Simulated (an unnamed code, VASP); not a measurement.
# Cr (Chromium): VASP beside the unnamed code

Wanted: the spread between two codes on one cell, functional and k mesh.

Main program and level: unnamed code; plane waves, with VASP 6.6.1 beside it; single point at PBEsol, single point at PBE and single point at PBEsol, DFT+U.

### 1. The starting structure

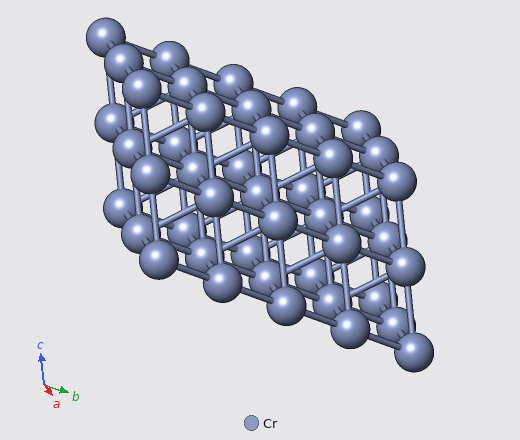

The cell as given, slightly off an axis (chromium light blue). 2×4×1 cells are drawn. Some periodic images of atoms are drawn too.

Coordinates:

```xyz
2
Lattice="-1.4420 1.4420 1.4420 1.4420 -1.4420 1.4420 2.8839 2.8839 -2.8839" Properties=species:S:1:pos:R:3 pbc="T T T"
Cr    0.0000    0.0000    0.0000
Cr    1.4420    1.4420   -1.4420
```

### 2. VASP: single point, PBEsol

With cell and atoms fixed, the geometry can't cause a difference; cores, projectors, grids and the points listed under the comparison can.

Lines of VASP's logs that name or quote its potential files are left out.

INCAR reads:

```
SYSTEM = Cr
PREC = Accurate
ENCUT = 400
EDIFF = 1E-06
NELM = 150
ISMEAR = 1
SIGMA = 0.15
LREAL = .FALSE.
ALGO = Normal
GGA = PS
NBANDS = 19
ISPIN = 2
MAGMOM = 3 -3
LMAXMIX = 4
LORBIT = 11
LWAVE = .FALSE.
LCHARG = .FALSE.
KPAR = 2
```

POSCAR reads:

```
Cr
1.0
   -1.4419500000      1.4419500000      1.4419500000
    1.4419500000     -1.4419500000      1.4419500000
    2.8839000000      2.8839000000     -2.8839000000
Cr
2
Direct
    0.0000000000      0.0000000000      0.0000000000
    0.0000000000      0.0000000000      0.5000000000
```

KPOINTS reads:

```
Automatic mesh
0
Gamma
22 22 22
0 0 0
```

The projector-augmented-wave data sets are Cr_pv (PBE family, release 64).

Run with:

```bash
$ mpirun -np 2 vasp_std
```

Numbers of over 12 decimals in the logs are rounded to 6 here.

What it wrote:

```text
[banner, memory and clock lines left out]
running    2 mpi-ranks, on    1 nodes
 distrk:  each k-point on    1 cores,    2 groups
 distr:  one band on    1 cores,    1 groups

 POSCAR found type information on POSCAR Cr
 POSCAR found :  1 types and       2 ions
|                                                                             |
|               ----> ADVICE to this user running VASP <----                  |
|                                                                             |
|     You enforced a specific xc type in the INCAR file but a different       |
|     [... a line on the potential file left out ...]
|     I HOPE YOU KNOW WHAT YOU ARE DOING!                                     |
|                                                                             |

 LDA part: xc-table for (Slater+PW92), standard interpolation
 POSCAR, INCAR and KPOINTS ok, starting setup
 FFT: planning ... GRIDC
 FFT: planning ... GRID_SOFT
 FFT: planning ... GRID
 WAVECAR not read
 entering main loop
       N       E                     dE             d eps       ncg     rms          rms(c)
DAV:   1     0.208483329589E+03    0.20848E+03   -0.12081E+04122425   0.129E+03
DAV:   2    -0.152987885984E+02   -0.22378E+03   -0.21890E+03122811   0.397E+02
DAV:   3    -0.222770993386E+02   -0.69783E+01   -0.68970E+01130314   0.850E+01
DAV:   4    -0.223837994567E+02   -0.10670E+00   -0.10644E+00164001   0.948E+00
DAV:   5    -0.223856598019E+02   -0.18603E-02   -0.18488E-02135834   0.117E+00    0.237E+01
DAV:   6    -0.200086276653E+02    0.23770E+01   -0.18454E+01124679   0.460E+01    0.783E+00
DAV:   7    -0.203362012646E+02   -0.32757E+00   -0.10479E+00127293   0.751E+00    0.478E+00
DAV:   8    -0.203604344077E+02   -0.24233E-01   -0.78021E-02156703   0.243E+00    0.179E+00
DAV:   9    -0.203728765454E+02   -0.12442E-01   -0.26895E-01151747   0.409E+00    0.441E-01
DAV:  10    -0.203755746930E+02   -0.26981E-02   -0.23755E-02127777   0.996E-01    0.141E-01
DAV:  11    -0.203756758106E+02   -0.10112E-03   -0.82982E-04153314   0.259E-01    0.543E-02
DAV:  12    -0.203756787026E+02   -0.28920E-05   -0.10937E-04166978   0.810E-02    0.258E-02
DAV:  13    -0.203756763935E+02    0.23091E-05   -0.14181E-05139661   0.372E-02    0.934E-03
DAV:  14    -0.203756757813E+02    0.61221E-06   -0.25830E-06 77474   0.126E-02
   1 F= -.20375676E+02 E0= -.20375411E+02  d E =-.794833E-03  mag=    -0.0000
```

Hardware: 2 MPI ranks of AMD EPYC 7R43 (Zen 3), shared host.

Parts of OUTCAR (step 2):

```text
ion  position               nearest neighbor table
   1  0.000  0.000  0.000-   2 2.50   2 2.50   2 2.50   2 2.50   2 2.88   2 2.88   2 2.88   2 2.88

  LATTYP: Found a base centered orthorhombic cell.
 ALAT       =     2.8839000000
 B/A-ratio  =     1.4142135624
 C/A-ratio  =     1.4142135624

 Subroutine GETGRP returns: Found  8 space group operations
 (whereof  8 operations were pure point group operations)

The static configuration has the point symmetry D_2h.

 Found   1596 irreducible k-points:

   k-points           NKPTS =   1596   k-points in BZ     NKDIM =   1596   number of bands    NBANDS=     19

   dimension x,y,z NGX =    16 NGY =   16 NGZ =   36
   dimension x,y,z NGXF=    32 NGYF=   32 NGZF=   72

   ENCUT  =  400.0 eV  29.40 Ry    5.42 a.u.   4.07  4.07  8.15*2*pi/ulx,y,z

   NELECT =      24.0000    total number of electrons

 k-points in reciprocal lattice and weights: Automatic mesh
   0.00000000  0.00000000  0.00000000       0.000
   0.04545455  0.00000000  0.00000000       0.001
   0.09090909  0.00000000  0.00000000       0.001
   0.13636364  0.00000000  0.00000000       0.001
   0.18181818  0.00000000  0.00000000       0.001
   0.22727273  0.00000000  0.00000000       0.001
   0.27272727  0.00000000  0.00000000       0.001
   0.31818182  0.00000000  0.00000000       0.001
   0.36363636  0.00000000  0.00000000       0.001
[...]
-0.45454545  0.45454545  0.50000000       0.000
   0.50000000  0.50000000  0.50000000       0.000

 average (electrostatic) potential at core
       1 -66.2722       2 -66.2722

 E-fermi :  10.3050

 spin component 1
 k-point     1 :       0.0000    0.0000    0.0000
  band No.  band energies     occupation
    ...
      8       6.0294      1.00000
      9       7.9679      1.00000
     10       9.4388      1.00000
     11       9.4393      1.00000
     12       9.4396      1.00000
     13      11.3152     -0.00000
     14      11.3526     -0.00000
     15      11.3529     -0.00000
     16      11.3607     -0.00000
     17      11.6697     -0.00000
    ...

 k-point     2 :       0.0455    0.0000    0.0000
  band No.  band energies     occupation
    ...
      8       6.0807      1.00000
      9       7.9840      1.00000
     10       9.4057      1.00000
     11       9.4345      1.00000
     12       9.4987      1.00000
     13      10.8748     -0.00000
     14      11.3147     -0.00000
     15      11.3537     -0.00000
     16      11.3551     -0.00000
     17      11.8706     -0.00000
    ...

 k-point     3 :       0.0909    0.0000    0.0000
  band No.  band energies     occupation
    ...
      9       8.0271      1.00000
     10       9.3091      1.00000
     11       9.4127      1.00000
     12       9.6727      1.00000
     13      10.2281      0.87725
     14      11.2173     -0.00000
     15      11.3186     -0.00000
     16      11.3628     -0.00000
     17      11.9438     -0.00000
     18      13.6245      0.00000
    ...

 k-point     4 :       0.1364    0.0000    0.0000
  band No.  band energies     occupation
    ...
      9       8.0766      1.00000
     10       9.1592      1.00000
     11       9.3571      1.00000
     12       9.5924      1.00000
     13       9.9539      1.00229
     14      11.1061     -0.00000
     15      11.2661     -0.00000
     16      11.3776     -0.00000
     17      11.9078     -0.00000
     18      14.0660      0.00000
    ...

 k-point     5 :       0.1818    0.0000    0.0000
  band No.  band energies     occupation
    ...
      8       6.7652      1.00000
      9       8.0914      1.00000
     10       8.9719      1.00000
     11       9.0593      1.00000
     12       9.2595      1.00000
     13      10.3289      0.36744
     14      11.0341     -0.00000
     15      11.2102     -0.00000
     16      11.4016     -0.00000
     17      11.8515     -0.00000
    ...

 k-point     6 :       0.2273    0.0000    0.0000
  band No.  band energies     occupation
    ...
      8       7.0251      1.00000
      9       8.0277      1.00000
     10       8.7569      1.00000
     11       8.7651      1.00000
     12       9.1520      1.00000
     13      10.7783     -0.00004
     14      11.0299     -0.00000
     15      11.1728     -0.00000
     16      11.4360     -0.00000
     17      11.8160     -0.00000
    ...

  Total       -2.9294097     -2.9294097     -2.9342948      0.0142960      0.0000000      0.0000000
  in kB     -195.6816550   -195.6816550   -196.0079689      0.9549562      0.0000000      0.0000000
  external PRESSURE =    -195.7904263 kB  Pullay stress =       0.0000000 kB

  energy-cutoff  :      400.00
  volume of cell :       23.99
      direct lattice vectors                 reciprocal lattice vectors
    -1.441950000  1.441950000  1.441950000     0.000000000  0.346752661  0.346752661
     1.441950000 -1.441950000  1.441950000     0.346752661  0.000000000  0.346752661
     2.883900000  2.883900000 -2.883900000     0.173376331  0.173376331  0.000000000

 POSITION                                       TOTAL-FORCE (eV/Angst)
 -----------------------------------------------------------------------------------
      0.00000      0.00000      0.00000        -0.000000     -0.000000      0.000000
      1.44195      1.44195     -1.44195         0.000000      0.000000     -0.000000
 -----------------------------------------------------------------------------------
    total drift:                                0.000000      0.000000     -0.000000

  FREE ENERGIE OF THE ION-ELECTRON SYSTEM (eV)
  ---------------------------------------------------
  free  energy   TOTEN  =       -20.3756757813 eV

  energy  without entropy=      -20.3748809481  energy(sigma->0) =      -20.37541084

 total charge
# of ion       s       p       d       tot
------------------------------------------
    1        0.417   6.386   4.170  10.974
    2        0.417   6.386   4.170  10.974
--------------------------------------------------
tot          0.835  12.772   8.341  21.948

 magnetization (x)
# of ion       s       p       d       tot
------------------------------------------
    1        0.000   0.000   0.000   0.000
    2       -0.000  -0.000  -0.000  -0.000
--------------------------------------------------
tot          0.000   0.000   0.000   0.000

[... 1 further part left out ...]
```

The run ends at a pressure of -19.58 GPa.

### 3. The unnamed code: single point, PBEsol

The unnamed code runs on its default PAW (the set named soft_2) files.

The same cell, functional, mesh and smearing now go to the unnamed code, which takes its cutoff from its data sets.

input.yaml reads:

```yaml
crystal:
  lattice:
    - [-1.44195, 1.44195, 1.44195]
    - [1.44195, -1.44195, 1.44195]
    - [2.8839, 2.8839, -2.8839]
  atoms:
    - { symbol: Cr, position: [0.0, 0.0, 0.0], spin: 3.0 }
    - { symbol: Cr, position: [0.0, 0.0, 0.5], spin: -3.0 }
hamiltonian:
  xc: pbesol
  pseudopotentials: { kind: paw }
magnetization:
  spin_polarized: true
kpoints:
  mp_grid: { grid: [22, 22, 22] }
scf:
  occupations: { method: methfessel_paxton, width: 0.15 }
  n_extra_bands: 9
output:
  forces: true
  stress: true
  eigenvalues: true
```

Run with:

```bash
$ dft run input.yaml --threads 2 --pin off --max-ram 4608MiB --backend cpu --events-out ev --progress --plain --runs-dir out
```

What it wrote:

```text
scf.n_extra_bands = 9 over 14 filled bands (N_el = 28.0): the run solves 23 bands
Engine: dft, aarch64-unknown-linux-gnu
Pseudopotentials: kind: paw
Pseudopotential: Cr, paw, valence charge 14, recommended cutoff 420 eV (normal), Cr.paw
Functional definition: PBEsol
  exchange = pbesol_x
  correlation = pbesol_c
Crystal: 2 atoms, lattice volume = 23.985 Å³
Basis set: ecut = 420 eV, 459 PW (Γ), exchange–correlation on 36×36×72 points (8 copies of the dense FFT grid, shifted against one another)
Bands: 23, of which v1, the nominal top of the filled ones, is band 14 counted from 1 (13 counted from 0)
Symmetry: 8 space group operations
Space group: Cmmm (ITA 65), of the structure as read, at distance tolerance 2.9e-5 Å
Magnetic group: BNS 65.490 (UNI 588), of the structure as read, at distance tolerance 2.9e-5 Å
k-points: 1596 of 10648
Non-local potential: Cr, projectors of the file, l = 0: 3, l = 1: 2, l = 2: 3, l = 3: 1
PAW form: soft (Blöchl's): semilocal exchange-correlation on the pseudo side does not see the compensation charge
PAW frozen core: Cr, regenerated for the run's functional, and the local potential with it (the file was generated under x = pbe(κ = 0.804, μ = 0.219515), c = pbe(β = 0.066725))
PAW one-centre angular grid: Cr, 590 points (default); XC on 64 Gauss nodes
Initial density: superposition of atomic densities (chi_scale 0.1, normalization cell)
Starting moments: Σ|m| = 6 μB on 2 of 2 sites
Starting magnetic order: antiferromagnet; a translation exchanges its spin sublattices: spin-degenerate at every k-point
Initial wavefunctions: pseudopotential atomic-orbital guess
Functional: x = pbesol(κ = 0.804, μ = 0.123457), c = pbesol(β = 0.046)
SCF iter   1: F=—  HF=-6705.464247 eV  |F-HF|=—  |Δ(HF+E_count)|=         —  Δρ=2.46e-1 (↑2.46e-1 ↓2.46e-1)  dr2=1.25e1  dr2_m=9.86e0  M=0.000 μB ∫|m|=0.637 μB  β_m=0.30  ethr=3.10e-3  ⟨swp⟩=4.4  Hψ=127714  notcnv=0  defer=70
Mixer restart at iter 1: flushing history
preconditioner: auto → none  [metal: Δε(μ)=0.000 eV  Ē_g=8.982 eV  σ=0.150 eV  W_gap=0.00  n_scr=6 (ndim 8)  ℏωp=26.3 eV  f_vac=0.000  D(μ)=1.06/eV (n_scr^D=6)  sad-step TF]
SCF iter   2: F=—  HF=-6700.527052 eV  |F-HF|=—  |Δ(HF+E_count)|=    4.94e0  Δρ=1.60e-1 (↑1.60e-1 ↓1.60e-1)  dr2=3.86e0  dr2_m=4.60e0  M=0.000 μB ∫|m|=0.680 μB  β_m=0.54  ethr=3.10e-3  ⟨swp⟩=2.0  Hψ=78147  notcnv=0  defer=4867
SCF iter   3: F=—  HF=-6698.321711 eV  |F-HF|=—  |Δ(HF+E_count)|=    2.21e0  Δρ=3.97e-2 (↑3.97e-2 ↓3.97e-2)  dr2=2.03e-1  dr2_m=2.95e-1  M=0.000 μB ∫|m|=0.387 μB  β_m=0.62  ethr=3.10e-3  ⟨swp⟩=2.7  Hψ=67431  notcnv=0  defer=4868
SCF iter   4: F=—  HF=-6698.277248 eV  |F-HF|=—  |Δ(HF+E_count)|=   4.45e-2  Δρ=8.46e-3 (↑8.46e-3 ↓8.46e-3)  dr2=2.14e-2  dr2_m=8.96e-3  M=0.000 μB ∫|m|=0.115 μB  β_m=0.81  ethr=7.24e-4  ⟨swp⟩=2.6  Hψ=74350  notcnv=0  defer=4858
SCF iter   5: F=—  HF=-6698.294927 eV  |F-HF|=—  |Δ(HF+E_count)|=   1.77e-2  Δρ=1.58e-3 (↑1.58e-3 ↓1.58e-3)  dr2=2.75e-4  dr2_m=4.57e-4  M=0.000 μB ∫|m|=0.031 μB  β_m=0.91  ethr=7.66e-5  ⟨swp⟩=2.3  Hψ=59116  notcnv=0  defer=4829
SCF iter   6: F=—  HF=-6698.295388 eV  |F-HF|=—  |Δ(HF+E_count)|=   4.61e-4  Δρ=7.27e-4 (↑7.27e-4 ↓7.27e-4)  dr2=1.93e-5  dr2_m=1.10e-4  M=0.000 μB ∫|m|=0.008 μB  β_m=0.95  ethr=9.81e-7  ⟨swp⟩=2.6  Hψ=60083  notcnv=0  defer=4829
SCF iter   7: F=—  HF=-6698.286720 eV  |F-HF|=—  |Δ(HF+E_count)|=         —  Δρ=1.75e-4 (↑1.75e-4 ↓1.75e-4)  dr2=7.27e-6  dr2_m=3.65e-6  M=0.000 μB ∫|m|=0.006 μB  β_m=0.95  ethr=6.88e-8  ⟨swp⟩=2.1  Hψ=55585  notcnv=0  defer=4829
Mixer restart at iter 7: flushing history
iteration 7: the input's own smearing fills from here on; a Gaussian of 0.15 eV has filled iterations ahead of it
SCF iter   8: F=—  HF=-6698.286723 eV  |F-HF|=—  |Δ(HF+E_count)|=   3.23e-6  S|Δr|=    0.00e0  Δρ=1.99e-4 (↑1.99e-4 ↓1.99e-4)  dr2=2.20e-5  dr2_m=1.79e-6  M=0.000 μB ∫|m|=0.004 μB  β_m=0.95  ethr=2.60e-8  ⟨swp⟩=2.0  Hψ=54989  notcnv=0  defer=4829
SCF iter   9: F=—  HF=-6698.286719 eV  |F-HF|=—  |Δ(HF+E_count)|=   3.96e-6  S|Δr|=    0.00e0  Δρ=1.30e-4 (↑1.30e-4 ↓1.30e-4)  dr2=7.69e-6  dr2_m=1.30e-6  M=0.000 μB ∫|m|=0.004 μB  β_m=0.85  ethr=2.60e-8  ⟨swp⟩=2.0  Hψ=54990  notcnv=0  defer=4829
SCF iter  10: F=—  HF=-6698.286718 eV  |F-HF|=—  |Δ(HF+E_count)|=   1.38e-6  S|Δr|=    0.00e0  Δρ=6.03e-5 (↑6.03e-5 ↓6.03e-5)  dr2=7.08e-7  dr2_m=4.96e-7  M=0.000 μB ∫|m|=0.002 μB  β_m=0.87  ethr=2.60e-8  ⟨swp⟩=2.2  Hψ=43090  notcnv=0  defer=4829
SCF iter  11: F=—  HF=-6698.286718 eV  |F-HF|=—  |Δ(HF+E_count)|=   7.66e-8  S|Δr|=    0.00e0  Δρ=1.79e-5 (↑1.79e-5 ↓1.79e-5)  dr2=3.86e-8  dr2_m=4.88e-8  M=0.000 μB ∫|m|=0.001 μB  β_m=0.79  ethr=3.57e-10  ⟨swp⟩=6.3  Hψ=161358  notcnv=0
SCF iter  12: F=—  HF=-6698.286718 eV  |F-HF|=—  |Δ(HF+E_count)|=   2.12e-8  S|Δr|=    0.00e0  Δρ=2.54e-6 (↑2.54e-6 ↓2.54e-6)  dr2=6.88e-10  dr2_m=1.04e-9  M=0.000 μB ∫|m|=0.000 μB  β_m=0.89  ethr=1.38e-10  ⟨swp⟩=3.0  Hψ=75280  notcnv=0
SCF iter  13: F=-6698.286718 eV  HF=-6698.286718 eV  |F-HF|=3.64e-12  |Δ(HF+E_count)|=  6.01e-10  S|Δr|=    0.00e0  Δρ=2.21e-7 (↑2.21e-7 ↓2.21e-7)  dr2=3.54e-12  dr2_m=8.32e-12  M=0.000 μB ∫|m|=0.000 μB  ethr=2.46e-12  ⟨swp⟩=2.0  Hψ=65575  notcnv=0
SCF 1 converged in 13 iterations: F = -6698.286718 eV  dr2 = 3.54e-12
  greatest PAW one-centre occupation: 1.000 electrons in one spin orbital (limit 2), on the Cr atom at site 1 (counted from 0), in its partial waves of l = 0
WARN: the starting moments were not kept: the SCF closed with an absolute magnetisation of 5.1e-6 μB, where they sum to 6 μB in size (2 sites). That is at most 0.1 of that sum. Measured as dr2_m measures the in/out step, that magnetisation stands 1.0e-11 eV from none, at or under the dr2_threshold of 1.0e-7 eV: it is no larger than a step whose dr2_m would equal this threshold. The system may hold no moment; this SCF [...]
this state was not tested for a lower state beside it, because cold or Methfessel-Paxton smearing, or corrected tetrahedra, fill the levels in a way that the test cannot read (fill_not_monotonic; see scf.lower_state_search)
SCF converged after 13 iterations
Magnetization: 0.0000 μB (14.0000 up, 14.0000 down)
Absolute magnetization: 0.0000 μB (∫|ρ↑−ρ↓|, with the PAW one-centre terms)
Spin contamination: 0.0000 ħ² per cell (⟨S²⟩ above its minimum at these occupations)
Per-site moments (μB) at R_I (Å): [(2.118686185978062e-6, 1.030231), (-2.118686185978062e-6, 1.030231)]
Free energy (F): -6698.286718 eV
Harris-Foulkes:  -6698.286718 eV  (|F-HF|=3.64e-12)
Internal energy: -6698.285974 eV  (E = F + TS)
E sigma→0 (E₀):  -6698.286532 eV
Entropy (-TS):   -0.000744 eV (-0.372 meV/atom)
Fermi energy:    18.471312 eV
--- Per-component energies (eV) ---
  E_band       = -312.964838
  E_kinetic    = 684.492992
  E_local      = -2414.721361  (includes V_loc(G=0)·N_el)
  E_nonlocal   = 158.966578
  E_hartree    = 1044.899029
  E_xc         = -277.689964
  E_vxc        = -355.775963  (∫ρ·V_xc dr)
  E_paw        = -2333.015947  (= ΣΔE_a)
  E_vpaw       = -475.725915  (= ΣTr[D̂ρ^β])
  E_aug_tail   = 0.000759  (compensation charges beyond the density's cutoff)
  E_ewald      = -3561.538060
  E_core_change = 0.319999  (= ΣΔE_core)
  E_smearing   = -0.000744  (= −TS)
  E_closure    = -0.000000  (closes the sum)
  Σ components = -6698.286718   (vs F -6698.286718, Δ=0.00e0)
--- Forces (eV/Å), atoms counted from 1 ---
  atom   1  Cr    -0.00000000    -0.00000000     0.00000000
  atom   2  Cr     0.00000000     0.00000000     0.00000000
  max |Σ_I F_I| component: 4.42e-29 eV/Å
--- Stress (GPa, compression-positive) ---
      -17.667886       0.094831       0.000000
        0.094831     -17.667886       0.000000
        0.000000       0.000000     -17.701133
  P = ⅓ Tr σ = -17.6790 GPa (-176.790 kbar)
--- Band table (eV; the first three rows and the last of 3192) ---
  k-point 0 ↑: bands = [... 10 lower, 16.1202, 17.6007, 17.6013, 17.6016, 19.4468, 19.5393, 19.5395, 19.5430, ... 5 higher]
  k-point 1 ↑: bands = [... 10 lower, 16.1269, 17.5931, 17.6001, 17.6156, 19.3547, 19.5294, 19.5401, 19.5674, ... 5 higher]
  k-point 2 ↑: bands = [... 10 lower, 16.1470, 17.5678, 17.5962, 17.6600, 19.1517, 19.5009, 19.5419, 19.5781, ... 5 higher]
  k-point 1595 ↓: bands = [... 10 lower, 15.7558, 15.7558, 18.0007, 18.0007, 18.8278, 18.8278, 21.0116, 21.0116, ... 5 higher]
```

Wall time 40 s (2 threads of Arm Neoverse V2, shared host); peak memory 1.3 GiB; 77 s of CPU time.

Reading the cycles: dr2 is the Hartree energy of the density residual (eV), the measure of convergence; HF is the Harris–Foulkes estimate of the energy, which meets the free energy F at convergence.

The run ends at a pressure of -17.68 GPa.

### 4. Comparison

Known differences besides the PAW data sets themselves: the data sets hold 28 valence electrons in the unnamed code (default PAW (the set named soft_2) files) and 24 in VASP; the cutoff is 420 eV in the unnamed code and 400 eV in VASP; the unnamed code makes its cores anew for this functional, VASP keeps those of its PBE data sets; VASP leaves aspherical gradient terms in its spheres out (LASPH is not set), the unnamed code keeps them. Total energies have different zeros and are not compared.

The two programs side by side:

```
      quantity  unnamed   VASP  difference
pressure (GPa)  -17.68  -19.58       +1.90
```

The unnamed code's pressure holds a Pulay correction of 0.08 GPa; VASP's holds none.

### 5. What moves the difference

The difference is large enough to ask for its cause, so further runs change the set-up of one program at a time, as the table lists.

```
                                                           run  difference in pressure (GPa)
                                                      as above                           1.9
cores kept as stored, as VASP does, whose cores stay as stored                           1.9
                     unnamed's larger PAW set (cutoff 1070 eV)                           1.8
```

Wall times of the further runs, in the table's order: the unnamed code 46 s and the unnamed code 3 min, on 2 threads of Arm Neoverse V2, shared host.

[end of part 1 of 2]

[Lines on the potential files, build, host, timing and source positions are cut from VASP's logs without a mark.]

[Logs are printed without paths, hosts, clocks, repeated set-up lines and the standing remarks that a program may print on its own settings, such as how far it seeks lower states.]

[Hosts, paths, dates, database ids (printed as entryN), source tags and the programs' standing remarks are cut or masked in the printed files.]
